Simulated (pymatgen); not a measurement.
# Powder pattern of MoSi₂

MoSi₂ is tetragonal, space group I4/mmm (No. 139). What is shown is a simulation from the crystal structure: Co Kα radiation (1.7903 Å), from 10° to 90°, kinematic theory, the atoms at rest. Lines under 0.5 % of the strongest are left out.

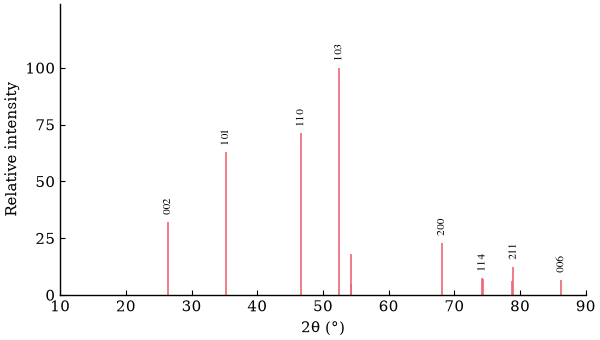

## Read from the plot

1. Where would the line at 35.16° stand with Cr Kα radiation (2.291 Å)?
2. Which spacing of lattice planes gives the strongest line?
3. (110) stands at 46.61° and (002) at 26.33°. What are a and c of this tetragonal cell?

## Answers

1. The spacing stays at 2.964 Å, so sin θ = 2.291 / (2 × 2.964) = 0.3865 and 2θ = 45.5°.
2. d = λ / (2 sin θ) = 1.7903 / (2 × sin 26.200°) = 2.027 Å; the planes are (103).
3. (110) gives a = d√(h² + k²) = 2.263 × 1.414 = 3.20 Å; (002) gives c = 2d = 2 × 3.930 = 7.86 Å.

The run (pymatgen, X-ray powder pattern, Si2Mo) took 2.5 s on 1 thread of Arm Neoverse N1, shared host.
